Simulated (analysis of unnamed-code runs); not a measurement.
# Polaron hop: hole on V in VSeO₄

In VSeO₄ (P2₁/c) one electron was removed, and the hole traps itself on a V atom with the lattice distorted round it. The picture follows the energy (PBEsol+U, 48 atoms) while all atoms move in a straight line from the structure with the hole on one atom to that with it on another, 3.9 Å away, keeping the lowest state found at each point.

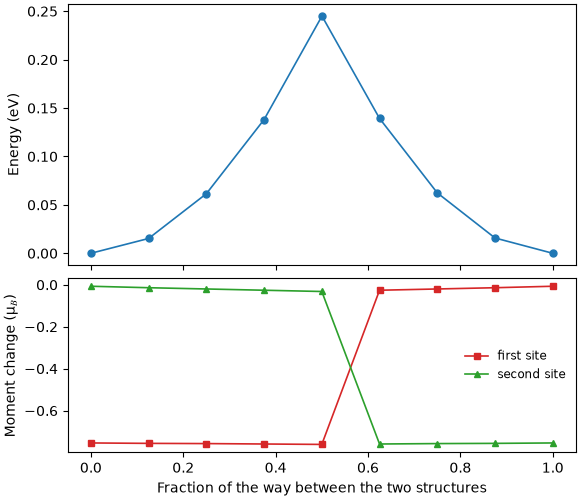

The energy rises to about 0.25 eV, where the state with the hole on the first atom crosses that with it on the second, 0.50 of the way along, and both ends are alike. At the start the hole sits on the first V atom, whose moment differs from that in the host by −0.75 μB; at the end it sits on the second. The straight line between the structures isn't the lowest path, and only a few of its points were run, so this is a rough figure for the barrier. Both the trapping and the barrier depend on the U that was chosen. The host's structure is taken as given; whether VSeO₄ has it at room conditions isn't tested.

Unless a measurement is named, the values are calculated.

Wall times in the study that this comes from, which may hold more runs than are used here (PBEsol+U, spin-polarised, VSeO4, cutoff 420 eV), all on 4 threads of Arm Neoverse V1, shared host:

| run | atoms | charge | k-mesh | runs | wall time |
| --- | --- | --- | --- | --- | --- |
| cell relaxation | 24 | 0 | 7×3×4 | 1 | 16 min |
| relaxation of atoms | 48 | 0 | 1×1×1 | 1 | 58 s |
| relaxation of atoms | 48 | +1 | 1×1×1 | 2 | 1.7 min each |
| SCF, from a saved state | 48 | +1 | 1×1×1 | 10 | 16 to 17 s each |
| SCF | 48 | +1 | 1×1×1 | 1 | 26 s |

Each time is that of one step. Some steps read the files of earlier runs, which need not all be listed here.
